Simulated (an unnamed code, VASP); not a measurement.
## TaC (Tantalcarbide) in two plane-wave programs

Aim: how closely do two programs agree when they are given the same cell, functional and k mesh? The cell comes out of the VASP series on this material, whose earlier steps may have relaxed, scaled or displaced it; both programs get it as it stands.

Method: plane waves, with VASP 6.6.1 beside it; relaxation of cell and atoms at PBEsol, spin-orbit coupling, in the unnamed code.

**1. Set-up**

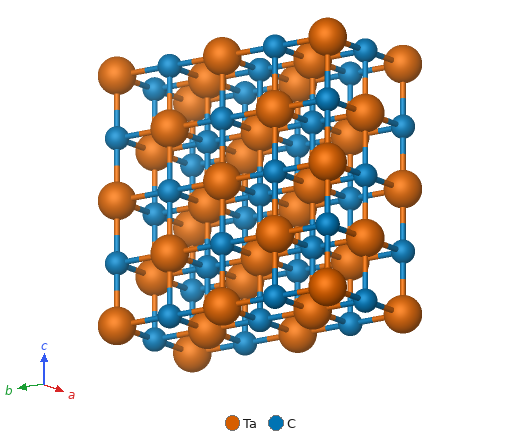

The cell as given, from a free direction (tantalum orange, carbon blue). 1×2×2 cells are drawn. This picture shows the conventional cell, with its axes. Some periodic images of atoms are drawn too.

**2. The unnamed code: relaxation of cell and atoms, PBEsol, spin-orbit coupling**

The unnamed code runs on its fully relativistic PAW (standard-fr) files.

The relaxed volume is the usual yardstick between codes: its relative difference is about their pressure difference at one cell divided by the bulk modulus.

The input, input.yaml:

```yaml
crystal:
  lattice:
    - [0.0, 2.2224931911, 2.2224931911]
    - [2.2224931911, 0.0, 2.2224931911]
    - [2.2224931911, 2.2224931911, 0.0]
  atoms:
    - { symbol: Ta, position: [0.0, 0.0, 0.0] }
    - { symbol: C, position: [0.5, 0.5, 0.5] }
hamiltonian:
  xc: pbesol
  pseudopotentials: { kind: paw_fr }
magnetization:
  noncollinear: true
  spin_orbit: true
kpoints:
  mp_grid: { grid: [14, 14, 14] }
scf:
  occupations: { method: methfessel_paxton, width: 0.15 }
relax:
  f_tol: 0.01
  max_steps: 60
  cell: { stress_tol: 0.05 }
output:
  forces: true
  stress: true
```

Started as:

```
$ dft run input.yaml --threads 4 --pin off --max-ram 9216MiB --backend cpu --events-out ev --progress --plain --runs-dir out
```

Numbers of over 12 decimals in the logs are rounded to 6 here.

Output:

```text
Engine: dft, aarch64-unknown-linux-gnu
Pseudopotentials: kind: paw_fr
Pseudopotential: Ta, paw_fr, valence charge 13, recommended cutoff 420 eV (normal), Ta.paw#standard-fr
Pseudopotential: C, paw_fr, valence charge 4, recommended cutoff 420 eV (normal), C.paw#standard-fr
Functional definition: PBEsol
  exchange = pbesol_x
  correlation = pbesol_c
non-collinear run that drives no moment, with spin-orbit: no starting moment large enough to seed its density (crystal.atoms[].spin), no starting occupations that ask for one, no magnetisation constraint and no magnetic field, so the semilocal B_xc is pinned to zero
Crystal: 2 atoms, lattice volume = 21.956 Å³
Basis set: ecut = 420 eV, 411 PW (Γ), exchange–correlation on 48×48×48 points (8 copies of the dense FFT grid, shifted against one another)
Bands: 26, of which v1, the nominal top of the filled ones, is band 17 counted from 1 (16 counted from 0)
Symmetry: 48 space group operations + 48 with time reversal
Magnetic group: BNS 225.117 (UNI 1619), of the structure as read, at distance tolerance 2.8e-5 Å
k-points: 104 of 2744
Projection manifold: j_resolved (fully-relativistic pseudo-atomic orbitals)
Non-local potential: Ta, projectors of the file, l = 0: 3, l = 1: 4, l = 2: 4, l = 3: 2
Non-local potential: C, projectors of the file, l = 0: 2, l = 1: 4, l = 2: 2
PAW form: soft (Blöchl's): semilocal exchange-correlation on the pseudo side does not see the compensation charge
PAW frozen core: Ta, regenerated for the run's functional, and the local potential with it (the file was generated under x = pbe(κ = 0.804, μ = 0.219515), c = pbe(β = 0.066725))
PAW frozen core: C, regenerated for the run's functional, and the local potential with it (the file was generated under x = pbe(κ = 0.804, μ = 0.219515), c = pbe(β = 0.066725))
PAW one-centre angular grid: Ta, 590 points (default); XC on 64 Gauss nodes
PAW one-centre angular grid: C, 110 points (default); XC on 64 Gauss nodes
Initial density: superposition of atomic densities (chi_scale 0.1, normalization cell, long waves kept (reshape's long-wave potential 0.00 eV rms))
Initial wavefunctions: pseudopotential atomic-orbital guess
Functional: x = pbesol(κ = 0.804, μ = 0.123457), c = pbesol(β = 0.046)
SCF iter   1: F=—  HF=-10077.410650 eV  |F-HF|=—  |Δ(HF+E_count)|=         —  Δρ=1.04e-1  dr2=3.23e0  dr2_m=0.00e0 (ungated)  ethr=3.10e-3  |M|=0.00e0 ∫|m|=0.00e0 μB  |m|>n=0.0e0 m-floor=0.0e0 τ_xc=0.0e0  β_m=0.30  ⟨swp⟩=5.4  Hψ=6567  notcnv=0
preconditioner: auto → none  [metal: Δε(μ)=0.059 eV  Ē_g=11.092 eV  σ=0.150 eV  W_gap=0.33  n_scr=8 (ndim 8)  ℏωp=23.8 eV  f_vac=0.000  D(μ)=0.85/eV (n_scr^D=8)  sad-step TF]
SCF iter   2: F=—  HF=-10076.858025 eV  |F-HF|=—  |Δ(HF+E_count)|=   5.53e-1  S|Δr|=    0.00e0  Δρ=5.90e-2  dr2=1.01e0  dr2_m=0.00e0 (ungated)  ethr=3.10e-3  |M|=0.00e0 ∫|m|=0.00e0 μB  |m|>n=0.0e0 m-floor=0.0e0 τ_xc=0.0e0  β_m=0.49  ⟨swp⟩=2.5  Hψ=2394  notcnv=0  defer=268
SCF iter   3: F=—  HF=-10076.632863 eV  |F-HF|=—  |Δ(HF+E_count)|=   2.25e-1  S|Δr|=    0.00e0  Δρ=1.18e-2  dr2=1.23e-2  dr2_m=0.00e0 (ungated)  ethr=3.10e-3  |M|=0.00e0 ∫|m|=0.00e0 μB  |m|>n=0.0e0 m-floor=0.0e0 τ_xc=0.0e0  β_m=0.67  ⟨swp⟩=2.0  Hψ=2020  notcnv=0  defer=268
SCF iter   4: F=—  HF=-10076.636293 eV  |F-HF|=—  |Δ(HF+E_count)|=   3.43e-3  S|Δr|=    0.00e0  Δρ=2.46e-3  dr2=1.71e-3  dr2_m=0.00e0 (ungated)  ethr=7.21e-5  |M|=0.00e0 ∫|m|=0.00e0 μB  |m|>n=0.0e0 m-floor=0.0e0 τ_xc=0.0e0  β_m=0.63  ⟨swp⟩=2.2  Hψ=2171  notcnv=0  defer=266
SCF iter   5: F=—  HF=-10076.635926 eV  |F-HF|=—  |Δ(HF+E_count)|=   3.66e-4  S|Δr|=    0.00e0  Δρ=1.70e-4  dr2=4.63e-6  dr2_m=0.00e0 (ungated)  ethr=1.00e-5  |M|=0.00e0 ∫|m|=0.00e0 μB  |m|>n=0.0e0 m-floor=0.0e0 τ_xc=0.0e0  β_m=0.82  ⟨swp⟩=2.1  Hψ=1674  notcnv=0  defer=266
SCF iter   6: F=—  HF=-10076.635929 eV  |F-HF|=—  |Δ(HF+E_count)|=   3.13e-6  S|Δr|=    0.00e0  Δρ=2.57e-5  dr2=6.41e-8  dr2_m=0.00e0 (ungated)  ethr=5.88e-10  |M|=0.00e0 ∫|m|=0.00e0 μB  |m|>n=0.0e0 m-floor=0.0e0 τ_xc=0.0e0  β_m=0.87  ⟨swp⟩=3.5  Hψ=5546  notcnv=0
SCF iter   7: F=-10076.635929 eV  HF=-10076.635929 eV  |F-HF|=3.11e-9  |Δ(HF+E_count)|=   3.65e-8  S|Δr|=    0.00e0  Δρ=3.36e-6  dr2=3.31e-9  dr2_m=0.00e0 (ungated)  ethr=3.77e-10  |M|=0.00e0 ∫|m|=0.00e0 μB  |m|>n=0.0e0 m-floor=0.0e0 τ_xc=0.0e0  ⟨swp⟩=2.1  Hψ=4497  notcnv=0
SCF 1 converged in 7 iterations: F = -10076.635929 eV  dr2 = 3.31e-9
  greatest PAW one-centre occupation: 1.000 electrons in one spin orbital (limit 2), on the Ta atom at site 0 (counted from 0), in its partial waves of l = 0
relax step   1: F+E_penalty+E_count = -10076.63592943 eV  Δ(F+E_penalty+E_count) = +0.000e0 eV  max|allowed force component| = 9.499e-30 eV/Å  Δτ_max = 0.0000 Å  P = -1.613 GPa  Ω = 21.956 Å³  (7 SCF iters, dr2 threshold 1.00e-7 eV, accepted)
[...]
relax step   2: F+E_penalty+E_count = -10076.63658396 eV  Δ(F+E_penalty+E_count) = -6.545e-4 eV  max|allowed force component| = 1.446e-29 eV/Å  Δτ_max = 0.0000 Å  P = +0.944 GPa  Ω = 21.794 Å³  energy of the carried Pulay correction = +3.063e-4 eV  (4 SCF iters, dr2 threshold 2.00e-7 eV, accepted)
[...]
relax step   3: F+E_penalty+E_count = -10076.63664370 eV  Δ(F+E_penalty+E_count) = -5.974e-5 eV  max|allowed force component| = 4.372e-30 eV/Å  Δτ_max = 0.0000 Å  P = -0.011 GPa  Ω = 21.853 Å³  energy of the carried Pulay correction = +1.934e-4 eV  (4 SCF iters, dr2 threshold 2.00e-7 eV, accepted)
[...]
relax step   4: F+E_penalty+E_count = -10076.63645569 eV  Δ(F+E_penalty+E_count) = +1.880e-4 eV  max|allowed force component| = 5.358e-30 eV/Å  Δτ_max = 0.0000 Å  P = -0.020 GPa  Ω = 21.853 Å³  stress off target by 2.05e-2 GPa  SCF on the basis re-selected at this cell (its energy is not comparable with the rows above)  (5 SCF iters)
basis re-selected at this cell: Δ(F+E_penalty+E_count) = +1.880e-4 eV, ΔP = -0.010 GPa vs the last step (what re-selecting the basis moved, of the pressure what is left beyond the Pulay correction that the steps carried, after the strain that the cell walked since its last selection, with what the two solves' SCF thresholds leave and, on support functions, any second-order correction that the steps lacked; it is no m [...]
SCF converged after 5 iterations
Stability not checked: this state was not tested for a lower state beside it, because cold or Methfessel-Paxton smearing, or corrected tetrahedra, fill the levels in a way that the test cannot read (fill_not_monotonic; see scf.lower_state_search)
Magnetization: |M| = 0.0000 μB,  M = (+0.0000, +0.0000, +0.0000) μB
Absolute magnetization: 0.0000 μB (∫|m|)
  site 0: m = (+0.0000, +0.0000, +0.0000) μB, |m| = 0.0000 μB  (R = 0.92 Å)
  site 1: m = (+0.0000, +0.0000, +0.0000) μB, |m| = 0.0000 μB  (R = 0.92 Å)
Free energy (F): -10076.636456 eV
Harris-Foulkes:  -10076.636456 eV  (|F-HF|=3.64e-12)
Internal energy: -10076.635579 eV  (E = F + TS)
E sigma→0 (E₀):  -10076.636237 eV
Entropy (-TS):   -0.000877 eV (-0.438 meV/atom)
Fermi energy:    20.193605 eV
--- Per-component energies (eV) ---
  E_band       = -64.793736
  E_kinetic    = 457.358701
  E_local      = -547.906560  (includes V_loc(G=0)·N_el)
  E_nonlocal   = 40.515852
  E_hartree    = 186.259924
  E_xc         = -266.203806
  E_vxc        = -265.316519  (∫ρ·V_xc dr)
  E_paw        = -8387.015676  (= ΣΔE_a)
  E_vpaw       = -121.965125  (= ΣTr[D̂ρ^β])
  E_aug_tail   = 0.000127  (compensation charges beyond the density's cutoff)
  E_ewald      = -1559.883614
  E_core_change = 0.239473  (= ΣΔE_core)
  E_smearing   = -0.000877  (= −TS)
  E_closure    = 0.000000  (closes the sum)
  Σ components = -10076.636456   (vs F -10076.636456, Δ=0.00e0)
--- Forces (eV/Å), atoms counted from 1 ---
  atom   1  Ta    -0.00000000     0.00000000     0.00000000
  atom   2  C      0.00000000    -0.00000000    -0.00000000
  max |Σ_I F_I| component: 7.23e-30 eV/Å
--- Stress (GPa, compression-positive) ---
       -0.020474      -0.000000      -0.000000
       -0.000000      -0.020474      -0.000000
        0.000000      -0.000000      -0.020474
  P = ⅓ Tr σ = -0.0205 GPa (-0.205 kbar)
--- Relaxed structure (3 steps of the walk, 3 accepted, 1 SCFs on fresh bases) ---
  F+E_penalty+E_count = -10076.63645569 eV   max|allowed force component| = 5.358e-30 eV/Å   (the final SCF, on the basis selected at the relaxed cell)
  cell:  # Å, volume = 21.8534 Å³
    - [0, 2.219030, 2.219030]
    - [2.219030, 0, 2.219030]
    - [2.219030, 2.219030, 0]
  atoms:
    - { symbol: Ta, position: [0, 0, 0] }
    - { symbol: C, position: [0.5, 0.5, 0.5] }
```

It took 7.3 s on 4 threads of Arm Neoverse V1, shared host; peak memory 0.47 GiB.

**3. VASP: relaxation of cell and atoms, PBEsol, spin-orbit coupling**

The same cell, functional, mesh and smearing now go to VASP, with its own data sets and cutoff.

Lines of VASP's logs that name or quote its potential files are left out.

The input, INCAR:

```
SYSTEM = TaC
PREC = Accurate
ENCUT = 520
EDIFF = 1E-06
NELM = 100
ISMEAR = 1
SIGMA = 0.15
LREAL = .FALSE.
ALGO = Normal
GGA = PS
LNONCOLLINEAR = .TRUE.
MAGMOM = 0 0 0 0 0 0
NBANDS = 26
GGA_COMPAT = .FALSE.
LASPH = .TRUE.
LSORBIT = .TRUE.
LMAXMIX = 4
LORBIT = 11
LWAVE = .FALSE.
LCHARG = .FALSE.
KPAR = 8
IBRION = 2
NSW = 50
ISIF = 3
EDIFFG = -0.006
```

The input, POSCAR:

```
TaC
1.0
    0.0000000000      2.2224931911      2.2224931911
    2.2224931911      0.0000000000      2.2224931911
    2.2224931911      2.2224931911      0.0000000000
Ta C
1 1
Direct
    0.0000000000      0.0000000000      0.0000000000
    0.5000000000      0.5000000000      0.5000000000
```

The input, KPOINTS:

```
Automatic mesh
0
Gamma
14 14 14
0 0 0
```

PAW data sets: Ta_pv and C (PBE family, release 64).

Started as:

```
$ mpirun -np 8 vasp_ncl
```

Output:

```text
[banner, memory and clock lines left out]
running    8 mpi-ranks, on    1 nodes
 distrk:  each k-point on    1 cores,    8 groups
 distr:  one band on    1 cores,    1 groups

 POSCAR found type information on POSCAR TaC
 POSCAR found :  2 types and       2 ions
|                                                                             |
|           W    W    AA    RRRRR   N    N  II  N    N   GGGG   !!!           |
|           W    W   A  A   R    R  NN   N  II  NN   N  G    G  !!!           |
|           W    W  A    A  R    R  N N  N  II  N N  N  G       !!!           |
|           W WW W  AAAAAA  RRRRR   N  N N  II  N  N N  G  GGG   !            |
|           WW  WW  A    A  R   R   N   NN  II  N   NN  G    G                |
|           W    W  A    A  R    R  N    N  II  N    N   GGGG   !!!           |
|                                                                             |
|     For optimal performance we recommend to set                             |
|       NCORE = 2 up to number-of-cores-per-socket                            |
|     NCORE specifies how many cores store one orbital (NPAR=cpu/NCORE).      |
|     This setting can greatly improve the performance of VASP for DFT.       |
|     The default, NCORE=1 might be grossly inefficient on modern             |
|     multi-core architectures or massively parallel machines. Do your        |
|     Unfortunately you need to use the default for GW and RPA                |
|     calculations (for HF NCORE is supported but not extensively tested      |
|     yet).                                                                   |
|                                                                             |

|                                                                             |
|               ----> ADVICE to this user running VASP <----                  |
|                                                                             |
|     You enforced a specific xc type in the INCAR file but a different       |
|     [... a line on the potential file left out ...]
|     I HOPE YOU KNOW WHAT YOU ARE DOING!                                     |
|                                                                             |

 LDA part: xc-table for (Slater+PW92), standard interpolation
 POSCAR, INCAR and KPOINTS ok, starting setup
 FFT: planning ... GRIDC
 FFT: planning ... GRID_SOFT
 FFT: planning ... GRID
 WAVECAR not read
 entering main loop
       N       E                     dE             d eps       ncg     rms          rms(c)
DAV:   1     0.113945342477E+03    0.11395E+03   -0.78074E+03  5408   0.119E+03
DAV:   2    -0.217059259367E+02   -0.13565E+03   -0.12886E+03  6450   0.357E+02
DAV:   3    -0.273761756989E+02   -0.56702E+01   -0.55766E+01  6626   0.672E+01
DAV:   4    -0.274402309177E+02   -0.64055E-01   -0.63856E-01  6220   0.726E+00
DAV:   5    -0.274407574373E+02   -0.52652E-03   -0.52622E-03  6332   0.647E-01    0.257E+01
DAV:   6    -0.242402947034E+02    0.32005E+01   -0.82567E+00  6030   0.263E+01    0.929E+00
DAV:   7    -0.242097646286E+02    0.30530E-01   -0.49667E-01  5848   0.592E+00    0.629E+00
DAV:   8    -0.241819843777E+02    0.27780E-01   -0.12550E-01  6060   0.264E+00    0.153E+00
DAV:   9    -0.241745894281E+02    0.73949E-02   -0.16255E-02  6034   0.820E-01    0.240E-01
DAV:  10    -0.241746111987E+02   -0.21771E-04   -0.13159E-03  6408   0.295E-01    0.205E-01
DAV:  11    -0.241745265777E+02    0.84621E-04   -0.24996E-04  6128   0.172E-01    0.148E-02
DAV:  12    -0.241745218573E+02    0.47204E-05   -0.18042E-05  6334   0.445E-02    0.880E-03
DAV:  13    -0.241745213926E+02    0.46472E-06   -0.96160E-07  4290   0.102E-02
   1 F= -.24174521E+02 E0= -.24174300E+02  d E =-.241745E+02  mag=    -0.0000     0.0000    -0.0000
 curvature:   0.00 expect dE= 0.000E+00 dE for cont linesearch  0.000E+00
 trial: gam= 0.00000 g(F)=  0.311E-61 g(S)=  0.140E-05 ort = 0.000E+00 (trialstep = 0.100E+01)
 search vector abs. value=  0.140E-05
 reached required accuracy - stopping structural energy minimisation
```

(Continued in part 2 of 2.)

[Lines on the potential files, build, host, timing and source positions are cut from VASP's logs without a mark.]

[Logs are printed without paths, hosts, clocks, repeated set-up lines and the standing remarks that a program may print on its own settings, such as how far it seeks lower states.]

[Hosts, paths, dates, database ids (printed as entryN), source tags and the programs' standing remarks are cut or masked in the printed files.]
